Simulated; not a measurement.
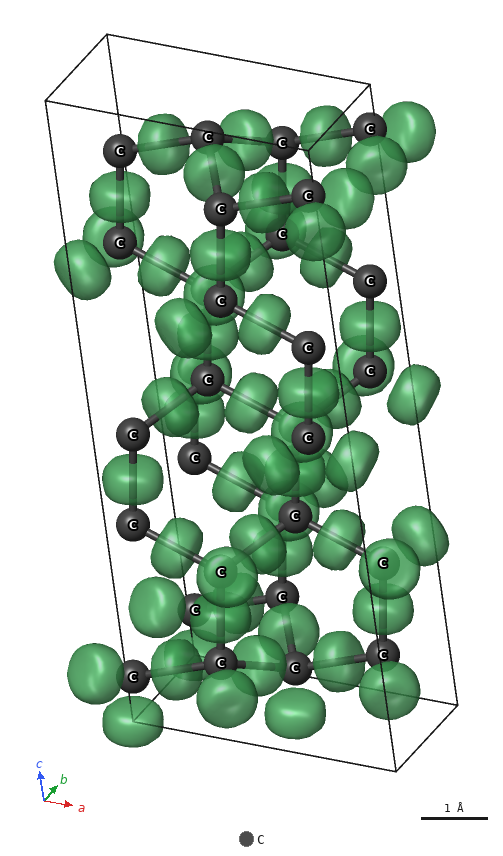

Figure. C. Isosurface of the ELF at 0.75 (green), seen at an oblique angle. Core shells and regions of very low density are left out. Sticks mark near contacts.

Space group C2/m; a point of a scan over the structure, not its minimum; changed on purpose from its base cell (normal strain along x -0.0350, normal strain along y +0.0000); computed pressure about 18 GPa in this cell; PAW files of the earlier set (soft_1).

Level of theory: DFT PBEsol, scalar-relativistic, plane waves, PAW.

Question: What do the ELF domains correspond to?

Answer: The surface consists of 40 regions between bonded C–C atoms (shared pairs), counted in one cell of 20 atoms. Any copies at cell faces, edges or corners count once.

Values along the shortest contacts:
C–C (1.50 Å): the ELF peaks at about 0.95 between the atoms (a shared electron pair). C–C (1.56 Å): the ELF peaks at about 0.95 between the atoms; a shared electron pair.

Question: Does the calculation give a band gap?

Answer: It is gapped, with a Kohn–Sham gap of 4.2 eV on the k-point mesh, an upper bound to the gap of this method.

Run time: the PBEsol single point behind this (10 atoms in its input) took 49 s (wall time) on 2 threads of Arm Neoverse V1, with a peak memory of 0.91 GiB. The command was `dft run input.yaml --threads 2 --pin off --max-ram 4096MiB --backend cpu --events-out ev --progress --plain --runs-dir out`. The host was shared, so the time is rough. The program was a development build.
